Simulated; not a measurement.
# C12H16O2Zr: one molecule under many settings

How do the results and run time of C12H16O2Zr respond when the settings are drawn wide?

Method: the settings change from run to run; program: unnamed code, Gaussian basis.

### 1 The geometry

The geometry comes from an earlier relaxation with PBE0-D4 in a triple-zeta def2 set; it is a stationary point, not always the lowest conformer. Zr takes a core potential in def2 sets; no spin-orbit term is included.

SMILES `C[C@@]12[C@H]3[C@H]4[C@H]5[C@@H]1[Zr]45321678([OH])([OH])[C@@H]2[C@H]1[C@H]6[C@@]7(C)[C@@H]28`, 31 atoms, charge 0, spin multiplicity 1.

Atoms are counted from 1 here; the program's logs count them from 0.

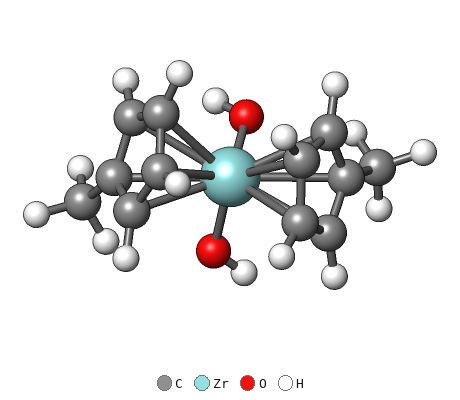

The geometry (carbon grey, zirconium light teal, oxygen red, hydrogen white).

Geometry (Å):

```xyz
31
charge 0, multiplicity 1
C    -2.40704    2.14947    1.57879
C    -1.17883    2.18278    0.73659
C     0.15494    2.21200    1.21255
C     1.02721    2.25367    0.11011
C     0.24291    2.22442   -1.06525
C    -1.11214    2.19301   -0.67018
Zr   -0.04985   -0.02723    0.01225
O    -1.47005   -0.72922   -1.20552
O    -0.78092   -0.50878    1.80846
C     2.22496   -0.46458   -0.99103
C     2.30778   -0.81895    0.37468
C     1.51325   -1.97064    0.56288
C     0.92179   -2.32460   -0.66535
C     0.00711   -3.47104   -0.92614
C     1.36305   -1.37874   -1.62291
H    -3.29705    1.97428    0.97147
H    -2.54413    3.09947    2.10312
H    -2.33642    1.35301    2.32268
H     0.44517    2.17580    2.25263
H     2.10522    2.29283    0.15552
H     0.60972    2.23847   -2.08133
H    -1.96070    2.16824   -1.33903
H    -2.32914   -0.31805   -1.29630
H    -0.80724   -1.40692    2.13707
H     2.72718    0.36527   -1.46521
H     2.88456   -0.31219    1.13473
H     1.37154   -2.48922    1.50044
H     0.49938   -4.22792   -1.54343
H    -0.88947   -3.13087   -1.44880
H    -0.29952   -3.95078    0.00526
H     1.05678   -1.35300   -2.65869
```

### 2 CCSD/def2-mTZVPP

Set apart from the defaults: a point charge of 2.00 e beside it.

Contents of in.yaml:

```yaml
crystal:
  periodic: [false, false, false]
  atoms:
    - {symbol: C, position_ang: [-2.407036, 2.149475, 1.578785]}
    - {symbol: C, position_ang: [-1.178828, 2.182779, 0.736585]}
    - {symbol: C, position_ang: [0.154937, 2.212001, 1.212546]}
    - {symbol: C, position_ang: [1.027211, 2.253669, 0.110107]}
    - {symbol: C, position_ang: [0.242912, 2.224424, -1.065249]}
    - {symbol: C, position_ang: [-1.112145, 2.193014, -0.670180]}
    - {symbol: Zr, position_ang: [-0.049849, -0.027231, 0.012251]}
    - {symbol: O, position_ang: [-1.470047, -0.729222, -1.205523]}
    - {symbol: O, position_ang: [-0.780922, -0.508776, 1.808457]}
    - {symbol: C, position_ang: [2.224956, -0.464580, -0.991032]}
    - {symbol: C, position_ang: [2.307776, -0.818949, 0.374680]}
    - {symbol: C, position_ang: [1.513248, -1.970644, 0.562882]}
    - {symbol: C, position_ang: [0.921787, -2.324597, -0.665349]}
    - {symbol: C, position_ang: [0.007105, -3.471041, -0.926144]}
    - {symbol: C, position_ang: [1.363048, -1.378742, -1.622914]}
    - {symbol: H, position_ang: [-3.297053, 1.974275, 0.971470]}
    - {symbol: H, position_ang: [-2.544135, 3.099474, 2.103121]}
    - {symbol: H, position_ang: [-2.336424, 1.353006, 2.322685]}
    - {symbol: H, position_ang: [0.445172, 2.175804, 2.252628]}
    - {symbol: H, position_ang: [2.105224, 2.292829, 0.155525]}
    - {symbol: H, position_ang: [0.609716, 2.238465, -2.081332]}
    - {symbol: H, position_ang: [-1.960700, 2.168243, -1.339032]}
    - {symbol: H, position_ang: [-2.329143, -0.318052, -1.296299]}
    - {symbol: H, position_ang: [-0.807245, -1.406925, 2.137065]}
    - {symbol: H, position_ang: [2.727179, 0.365267, -1.465210]}
    - {symbol: H, position_ang: [2.884564, -0.312192, 1.134729]}
    - {symbol: H, position_ang: [1.371537, -2.489215, 1.500441]}
    - {symbol: H, position_ang: [0.499378, -4.227922, -1.543425]}
    - {symbol: H, position_ang: [-0.889466, -3.130871, -1.448803]}
    - {symbol: H, position_ang: [-0.299521, -3.950778, 0.005255]}
    - {symbol: H, position_ang: [1.056784, -1.352997, -2.658690]}
basis:
  gaussian: {orbitals: def2-mTZVPP, point_charges: [{charge: 2.00, position_ang: [7.232, 0.447, 0.934]}]}
hamiltonian: {xc: {name: HF}}
correlation: {method: ccsd}
```

On the command line:

```console
> dft run in.yaml --threads 11 --pin off --events-out ev --progress --plain --max-ram 110592MiB --backend cuda --devices 0, --max-vram 75GiB
```

Output:

```text
Functional definition: HF
  name "HF"
  cite "Fock, Z. Phys. 61, 126 (1930) doi:10.1007/BF01340294"
  parent pbe
  exchange = exact_x
  correlation = 0
3699 factors; integrals over basis functions are off by at most 1.3e-3 eV
mean field evaluation 1: about -17954.7124 eV, gradient 7.8e1 eV
mean field evaluation 2: about -17954.7290 eV, gradient 7.8e1 eV
mean field evaluation 4: about -17968.4073 eV, gradient 8.7e0 eV
mean field evaluation 8: about -17968.6026 eV, gradient 5.0e-1 eV
mean field evaluation 16: about -17968.4021 eV, gradient 8.7e0 eV
mean field -17968.60362178 eV, -660.3340035433 hartree, gradient 2.6e-6 eV, S^2 0.000000; 0 other end points of the search recorded, 0 dependent functions left out
14 core orbitals not correlated: weight in the atoms' cores, before any rotation towards them, 1.000 or more for the frozen orbitals, at most 0.000 for the correlated occupied ones
reference -17968.60362178 eV, -660.3340035433 hartree; 44, 44 occupied and 331, 331 virtual orbitals, 3699 factors
second order -66.47195228 eV of doubles, -0.00000000 eV of singles
cycle   1  -65.27583199 eV  change     1.2e0 eV  update   2.2e-1
cycle   2  -67.05265899 eV  change    -1.8e0 eV  update   8.2e-2
cycle   3  -67.56279269 eV  change   -5.1e-1 eV  update   3.5e-2
cycle   4  -67.58083117 eV  change   -1.8e-2 eV  update   9.9e-3
cycle   5  -67.57382245 eV  change    7.0e-3 eV  update   4.1e-3
cycle   6  -67.57639958 eV  change   -2.6e-3 eV  update   1.4e-3
cycle   7  -67.57599802 eV  change    4.0e-4 eV  update   6.9e-4
cycle   8  -67.57497621 eV  change    1.0e-3 eV  update   2.2e-4
cycle   9  -67.57506894 eV  change   -9.3e-5 eV  update   8.5e-5
cycle  10  -67.57516789 eV  change   -9.9e-5 eV  update   2.9e-5
Total energy: -18036.17878966 eV, -662.8173451590 hartree
```

Wall time 7 s (1 × H100 with 11 threads, shared host); peak host memory 1 GiB.

T1 0.012.

### 3 r2SCAN0/def2-mTZVPP

Set apart from the defaults: charge -1, multiplicity 2, atoms shaken by 0.03 Å, high accuracy.

Contents of in.yaml:

```yaml
crystal:
  periodic: [false, false, false]
  atoms:
    - {symbol: C, position_ang: [-2.439046, 2.183112, 1.598255]}
    - {symbol: C, position_ang: [-1.179715, 2.148950, 0.789936]}
    - {symbol: C, position_ang: [0.183182, 2.213342, 1.222702]}
    - {symbol: C, position_ang: [1.005924, 2.258950, 0.119970]}
    - {symbol: C, position_ang: [0.218971, 2.177016, -1.120435]}
    - {symbol: C, position_ang: [-1.095243, 2.194347, -0.685820]}
    - {symbol: Zr, position_ang: [-0.045249, -0.027427, 0.059874]}
    - {symbol: O, position_ang: [-1.527279, -0.763120, -1.165545]}
    - {symbol: O, position_ang: [-0.746340, -0.531491, 1.815649]}
    - {symbol: C, position_ang: [2.254068, -0.467271, -0.977437]}
    - {symbol: C, position_ang: [2.324072, -0.777259, 0.360906]}
    - {symbol: C, position_ang: [1.523061, -1.962722, 0.582571]}
    - {symbol: C, position_ang: [0.955194, -2.355685, -0.705941]}
    - {symbol: C, position_ang: [0.018341, -3.453935, -0.935784]}
    - {symbol: C, position_ang: [1.339653, -1.379228, -1.584998]}
    - {symbol: H, position_ang: [-3.276834, 1.985318, 0.995354]}
    - {symbol: H, position_ang: [-2.494936, 3.111193, 2.099700]}
    - {symbol: H, position_ang: [-2.331869, 1.308414, 2.290387]}
    - {symbol: H, position_ang: [0.387393, 2.168009, 2.253033]}
    - {symbol: H, position_ang: [2.161636, 2.353358, 0.142651]}
    - {symbol: H, position_ang: [0.624560, 2.188801, -2.123539]}
    - {symbol: H, position_ang: [-1.870978, 2.138989, -1.337108]}
    - {symbol: H, position_ang: [-2.313629, -0.386033, -1.271811]}
    - {symbol: H, position_ang: [-0.832084, -1.392999, 2.125942]}
    - {symbol: H, position_ang: [2.749721, 0.319651, -1.451779]}
    - {symbol: H, position_ang: [2.910742, -0.322446, 1.175267]}
    - {symbol: H, position_ang: [1.365230, -2.479716, 1.515835]}
    - {symbol: H, position_ang: [0.546349, -4.228917, -1.502264]}
    - {symbol: H, position_ang: [-0.903540, -3.119129, -1.488313]}
    - {symbol: H, position_ang: [-0.335073, -3.975037, 0.017628]}
    - {symbol: H, position_ang: [1.121329, -1.362597, -2.643038]}
basis:
  gaussian: {orbitals: def2-mTZVPP}
total_charge: -1
magnetization: {spin_polarized: true, initial_magnetization: 1}
hamiltonian: {xc: {name: r2SCAN0}}
accuracy: high
output: {forces: true}
```

Launched as before.

Output (excerpt; [...] marks lines left out):

```text
Functional definition: r2SCAN0
  name "r2SCAN0"
  cite "Bursch, Neugebauer, Ehlert & Grimme, J. Chem. Phys. 156, 134105 (2022) doi:10.1063/5.0086040"
  cite "Furness, Kaplan, Ning, Perdew & Sun, J. Phys. Chem. Lett. 11, 8208 (2020) doi:10.1021/acs.jpclett.0c02405"
  cite "Furness, Kaplan, Ning, Perdew & Sun, J. Phys. Chem. Lett. 11, 9248 (2020) doi:10.1021/acs.jpclett.0c03077"
  parent r2scan
[...]
8696 factors; integrals over basis functions are off by at most 2.2e-7 eV
[...]
mean field -18076.17333086 eV, -664.2871174389 hartree, gradient 6.7e-8 eV, S^2 0.753756; 9 other end points of the search recorded, 0 dependent functions left out
[...]
reference -18076.17334181 eV, -664.2871178412 hartree; 59, 58 occupied and 330, 331 virtual orbitals, 8696 factors
Total energy: -18076.17334181 eV, -664.2871178412 hartree
[...]
Atom 21 at    -1.870978     2.138989    -1.337108 Å, force    -2.441218    -0.184622    -1.578773 eV/Å
Atom 22 at    -2.313629    -0.386033    -1.271811 Å, force    -4.849890     2.236318    -0.500856 eV/Å
Atom 23 at    -0.832084    -1.392999     2.125942 Å, force    -0.418193    -2.055202     0.672660 eV/Å
Atom 24 at     2.749721     0.319651    -1.451779 Å, force     0.504968     1.015398    -0.656539 eV/Å
Atom 25 at     2.910742    -0.322446     1.175267 Å, force    -0.404558    -0.086133    -0.791696 eV/Å
Atom 26 at     1.365230    -2.479716     1.515835 Å, force     0.037138     0.114622    -0.006314 eV/Å
Atom 27 at     0.546349    -4.228917    -1.502264 Å, force    -0.342925    -0.070025    -0.168691 eV/Å
Atom 28 at    -0.903540    -3.119129    -1.488313 Å, force     0.931930    -0.244185     0.462644 eV/Å
Atom 29 at    -0.335073    -3.975037     0.017628 Å, force     0.547937     0.936513    -1.120409 eV/Å
Atom 30 at     1.121329    -1.362597    -2.643038 Å, force    -0.186074    -0.002373     0.093778 eV/Å
Dipole moment:     0.196592     0.112867    -0.065546 e Å
```

Wall time 22 s (1 × H100 with 11 threads, shared host); peak host memory 2.8 GiB.

Largest force 5.364 eV/Å, ⟨S²⟩ 0.754.

### 4 B97M-V/def2-mTZVP

Set apart from the defaults: charge +1, multiplicity 2.

Contents of in.yaml:

```yaml
crystal:
  periodic: [false, false, false]
  atoms:
    - {symbol: C, position_ang: [-2.407036, 2.149475, 1.578785]}
    - {symbol: C, position_ang: [-1.178828, 2.182779, 0.736585]}
    - {symbol: C, position_ang: [0.154937, 2.212001, 1.212546]}
    - {symbol: C, position_ang: [1.027211, 2.253669, 0.110107]}
    - {symbol: C, position_ang: [0.242912, 2.224424, -1.065249]}
    - {symbol: C, position_ang: [-1.112145, 2.193014, -0.670180]}
    - {symbol: Zr, position_ang: [-0.049849, -0.027231, 0.012251]}
    - {symbol: O, position_ang: [-1.470047, -0.729222, -1.205523]}
    - {symbol: O, position_ang: [-0.780922, -0.508776, 1.808457]}
    - {symbol: C, position_ang: [2.224956, -0.464580, -0.991032]}
    - {symbol: C, position_ang: [2.307776, -0.818949, 0.374680]}
    - {symbol: C, position_ang: [1.513248, -1.970644, 0.562882]}
    - {symbol: C, position_ang: [0.921787, -2.324597, -0.665349]}
    - {symbol: C, position_ang: [0.007105, -3.471041, -0.926144]}
    - {symbol: C, position_ang: [1.363048, -1.378742, -1.622914]}
    - {symbol: H, position_ang: [-3.297053, 1.974275, 0.971470]}
    - {symbol: H, position_ang: [-2.544135, 3.099474, 2.103121]}
    - {symbol: H, position_ang: [-2.336424, 1.353006, 2.322685]}
    - {symbol: H, position_ang: [0.445172, 2.175804, 2.252628]}
    - {symbol: H, position_ang: [2.105224, 2.292829, 0.155525]}
    - {symbol: H, position_ang: [0.609716, 2.238465, -2.081332]}
    - {symbol: H, position_ang: [-1.960700, 2.168243, -1.339032]}
    - {symbol: H, position_ang: [-2.329143, -0.318052, -1.296299]}
    - {symbol: H, position_ang: [-0.807245, -1.406925, 2.137065]}
    - {symbol: H, position_ang: [2.727179, 0.365267, -1.465210]}
    - {symbol: H, position_ang: [2.884564, -0.312192, 1.134729]}
    - {symbol: H, position_ang: [1.371537, -2.489215, 1.500441]}
    - {symbol: H, position_ang: [0.499378, -4.227922, -1.543425]}
    - {symbol: H, position_ang: [-0.889466, -3.130871, -1.448803]}
    - {symbol: H, position_ang: [-0.299521, -3.950778, 0.005255]}
    - {symbol: H, position_ang: [1.056784, -1.352997, -2.658690]}
basis:
  gaussian: {orbitals: def2-mTZVP}
total_charge: 1
magnetization: {spin_polarized: true, initial_magnetization: 1}
hamiltonian: {xc: {name: B97M-V}}
output: {forces: true}
```

Same command.

Output (excerpt; [...] marks lines left out):

```text
Functional definition: B97M-V
  name "B97M-V"
  cite "Mardirossian & Head-Gordon, J. Chem. Phys. 142, 074111 (2015) doi:10.1063/1.4907719"
  cite "Becke, J. Chem. Phys. 107, 8554 (1997) doi:10.1063/1.475007"
  cite "Vydrov & Van Voorhis, J. Chem. Phys. 133, 244103 (2010) doi:10.1063/1.3521275"
  # Of w^i u^j: cxij and so on, Table III.
[...]
  gx(w, u) = cx00 + cx01*u + cx02*u^2 + (cx10 + cx11*u)*w
  gss(w, u) = css00 + css02*u^2 + css10*w + (css32*w^3 + css42*w^4)*u^2
  gos(w, u) = cos00 + cos01*u + cos03*u^3 + cos10*w + cos32*w^3*u^2
[...]
      + integral(e_c_pw_mod_opposite_spin*gos(b97_w_opposite, b97_u_opposite)) + vv10(b, c)
3537 factors; their error is unknown
[...]
mean field -18081.60952726 eV, -664.4868939716 hartree, gradient 1.2e-5 eV, S^2 0.756545; 8 other end points of the search recorded, 0 dependent functions left out
[...]
Atom 21 at    -1.960700     2.168243    -1.339032 Å, force     0.121563     0.042570     0.094179 eV/Å
Atom 22 at    -2.329143    -0.318052    -1.296299 Å, force    -0.323051    -0.037742    -0.116140 eV/Å
Atom 23 at    -0.807245    -1.406925     2.137065 Å, force    -0.131769    -0.212560     0.238071 eV/Å
Atom 24 at     2.727179     0.365267    -1.465210 Å, force     0.042843    -0.180512     0.022670 eV/Å
Atom 25 at     2.884564    -0.312192     1.134729 Å, force    -0.021904    -0.120436    -0.094533 eV/Å
Atom 26 at     1.371537    -2.489215     1.500441 Å, force     0.051673     0.053029    -0.141258 eV/Å
Atom 27 at     0.499378    -4.227922    -1.543425 Å, force    -0.045376     0.119571     0.010450 eV/Å
Atom 28 at    -0.889466    -3.130871    -1.448803 Å, force     0.206994    -0.101871    -0.027458 eV/Å
Atom 29 at    -0.299521    -3.950778     0.005255 Å, force     0.079941     0.051773    -0.157545 eV/Å
Atom 30 at     1.056784    -1.352997    -2.658690 Å, force     0.063481    -0.026447     0.136243 eV/Å
Dipole moment:     0.214879     0.117732    -0.057643 e Å
```

Wall time 10 s (1 × H100 with 11 threads, shared host); peak host memory 1.6 GiB.

Largest force 1.512 eV/Å, ⟨S²⟩ 0.757.

### 5 RPBE/x2c-TZVPPall

Set apart from the defaults: D3(BJ) dispersion.

in.yaml: that of step 4 with these lines changed.

```diff
@@ -35,6 +35,3 @@
 basis:
-  gaussian: {orbitals: def2-mTZVP}
-total_charge: 1
-magnetization: {spin_polarized: true, initial_magnetization: 1}
-hamiltonian: {xc: {name: B97M-V}}
-output: {forces: true}
+  gaussian: {orbitals: x2c-TZVPPall}
+hamiltonian: {xc: {name: RPBE}, dispersion: d3bj}
```

Same command.

Output:

```text
Functional definition: RPBE
  name "RPBE"
  cite "Hammer, Hansen & Nørskov, Phys. Rev. B 59, 7413 (1999) doi:10.1103/PhysRevB.59.7413"
  cite "Perdew, Burke & Ernzerhof, Phys. Rev. Lett. 77, 3865 (1996) doi:10.1103/PhysRevLett.77.3865"
  parameter kappa = 0.804
  parameter beta = 0.06672455060314922
  exchange = rpbe_x(kappa = kappa, mu = beta*pi^2/3)
  correlation = pbe_c(beta = beta)
3945 factors; their error is unknown
mean field evaluation 1: about -114686.4263 eV, gradient 1.5e2 eV
mean field evaluation 2: about -114424.5162 eV, gradient 3.6e2 eV
mean field evaluation 4: about -114729.7202 eV, gradient 4.8e1 eV
mean field evaluation 8: about -114734.3962 eV, gradient 9.9e-1 eV
mean field evaluation 16: about -114734.3086 eV, gradient 5.3e-2 eV
mean field -114734.30858903 eV, -4216.4080709393 hartree, gradient 5.9e-5 eV, S^2 0.000000; 0 other end points of the search recorded, 0 dependent functions left out
reference -114734.30867973 eV, -4216.4080742724 hartree; 72, 72 occupied and 665, 665 virtual orbitals, 3945 factors
Total energy: -114739.96268537 eV, -4216.6158551473 hartree
Relativity: scalar
```

It took 3.3 s on 1 × H100 with 11 threads, shared host; peak host memory 1.3 GiB.

### 6 B3LYP5/cc-pVTZ-DK

This run has relativity set to none.

in.yaml: that of step 5 with these lines changed.

```diff
@@ -35,3 +35,4 @@
 basis:
-  gaussian: {orbitals: x2c-TZVPPall}
-hamiltonian: {xc: {name: RPBE}, dispersion: d3bj}
+  gaussian: {orbitals: cc-pVTZ-DK}
+hamiltonian: {xc: {name: B3LYP5}, pseudopotentials: {relativity: none}}
+output: {forces: true}
```

Same command.

Output (excerpt; [...] marks lines left out):

```text
Functional definition: B3LYP5
  name "B3LYP5"
  cite "Stephens, Devlin, Chabalowski & Frisch, J. Phys. Chem. 98, 11623 (1994) doi:10.1021/j100096a001"
  cite "Becke, Phys. Rev. A 38, 3098 (1988) doi:10.1103/PhysRevA.38.3098"
  cite "Lee, Yang & Parr, Phys. Rev. B 37, 785 (1988) doi:10.1103/PhysRevB.37.785"
  cite "Vosko, Wilk & Nusair, Can. J. Phys. 58, 1200 (1980) doi:10.1139/p80-159"
[...]
3951 factors; their error is unknown
[...]
mean field -111866.41480543 eV, -4111.0149183203 hartree, gradient 3.0e-5 eV, S^2 0.000000; 0 other end points of the search recorded, 0 dependent functions left out
[...]
reference -111866.41530197 eV, -4111.0149365677 hartree; 72, 72 occupied and 649, 649 virtual orbitals, 3951 factors
WARN: the results are in doubt because the basis set is contracted for relativity, which is off
Total energy: -111866.41530197 eV, -4111.0149365677 hartree
[...]
Atom 22 at    -2.329143    -0.318052    -1.296299 Å, force    -0.141914    -0.086092    -0.124702 eV/Å
Atom 23 at    -0.807245    -1.406925     2.137065 Å, force    -0.084452    -0.039405     0.185222 eV/Å
Atom 24 at     2.727179     0.365267    -1.465210 Å, force    -0.237109    -0.021106     0.139749 eV/Å
Atom 25 at     2.884564    -0.312192     1.134729 Å, force    -0.197496     0.026755    -0.125465 eV/Å
Atom 26 at     1.371537    -2.489215     1.500441 Å, force     0.057459    -0.019722    -0.088045 eV/Å
Atom 27 at     0.499378    -4.227922    -1.543425 Å, force    -0.021542     0.050442     0.060375 eV/Å
Atom 28 at    -0.889466    -3.130871    -1.448803 Å, force     0.025999    -0.055550     0.052675 eV/Å
Atom 29 at    -0.299521    -3.950778     0.005255 Å, force    -0.004329    -0.016702    -0.075044 eV/Å
Atom 30 at     1.056784    -1.352997    -2.658690 Å, force     0.073170     0.041629     0.137432 eV/Å
Dipole moment:     0.098296     0.053918    -0.026275 e Å
In doubt: the basis set is contracted for relativity, which is off
```

Wall time 4.1 s (1 × H100 with 11 threads, shared host); peak host memory 1.8 GiB.

Largest force 0.957 eV/Å, dipole 0.55 D. The log holds a warning on this run.

### 7 r2SCAN50/x2c-TZVPPall

This run has D3(BJ) dispersion, the search for lower states set to light.

in.yaml: that of step 6 with these lines changed.

```diff
@@ -35,4 +35,5 @@
 basis:
-  gaussian: {orbitals: cc-pVTZ-DK}
-hamiltonian: {xc: {name: B3LYP5}, pseudopotentials: {relativity: none}}
+  gaussian: {orbitals: x2c-TZVPPall}
+hamiltonian: {xc: {name: r2SCAN50}, dispersion: d3bj}
+scf: {lower_state_search: light}
 output: {forces: true}
```

Launched as before.

Output (excerpt; [...] marks lines left out):

```text
Warning: the engine holds no damping parameters fitted to this dispersion correction and functional, so the run takes those fitted to r2scan50 beside the three-body term, which d3bj leaves out (hamiltonian.dispersion, under Limitations)
Functional definition: r2SCAN50
  name "r2SCAN50"
  cite "Bursch, Neugebauer, Ehlert & Grimme, J. Chem. Phys. 156, 134105 (2022) doi:10.1063/5.0086040"
  cite "Furness, Kaplan, Ning, Perdew & Sun, J. Phys. Chem. Lett. 11, 8208 (2020) doi:10.1021/acs.jpclett.0c02405"
  cite "Furness, Kaplan, Ning, Perdew & Sun, J. Phys. Chem. Lett. 11, 9248 (2020) doi:10.1021/acs.jpclett.0c03077"
  parent r2scan
[...]
4629 factors; their error is unknown
[...]
mean field -114722.70680124 eV, -4215.9817131018 hartree, gradient 3.7e-5 eV, S^2 0.000000; 0 other end points of the search recorded, 0 dependent functions left out
[...]
reference -114722.70681684 eV, -4215.9817136751 hartree; 72, 72 occupied and 665, 665 virtual orbitals, 4629 factors
[...]
Atom 20 at     0.609716     2.238465    -2.081332 Å, force    -0.119079    -0.004467     0.332685 eV/Å
Atom 21 at    -1.960700     2.168243    -1.339032 Å, force     0.279449    -0.008037     0.223767 eV/Å
Atom 22 at    -2.329143    -0.318052    -1.296299 Å, force     0.651579    -0.321687     0.070132 eV/Å
Atom 23 at    -0.807245    -1.406925     2.137065 Å, force     0.011663     0.686260    -0.248224 eV/Å
Atom 24 at     2.727179     0.365267    -1.465210 Å, force    -0.173230    -0.265581     0.157911 eV/Å
Atom 25 at     2.884564    -0.312192     1.134729 Å, force    -0.188088    -0.165353    -0.249339 eV/Å
Atom 26 at     1.371537    -2.489215     1.500441 Å, force     0.031995     0.179268    -0.308309 eV/Å
Atom 27 at     0.499378    -4.227922    -1.543425 Å, force    -0.141732     0.247075     0.198964 eV/Å
Atom 28 at    -0.889466    -3.130871    -1.448803 Å, force     0.291654    -0.093896     0.170924 eV/Å
Atom 29 at    -0.299521    -3.950778     0.005255 Å, force     0.103503     0.163438    -0.280574 eV/Å
Atom 30 at     1.056784    -1.352997    -2.658690 Å, force     0.092477    -0.007213     0.340353 eV/Å
Dipole moment:     0.126556     0.069451    -0.033856 e Å
```

It took 6 s on 1 × H100 with 11 threads, shared host; peak host memory 2 GiB.

Largest force 0.730 eV/Å, dipole 0.71 D.

(Part 1 of 2 ends here.)

Hardware for the timed runs behind this: one NVIDIA H100 GPU, with 11 threads (processor not recorded). The program was a development build.
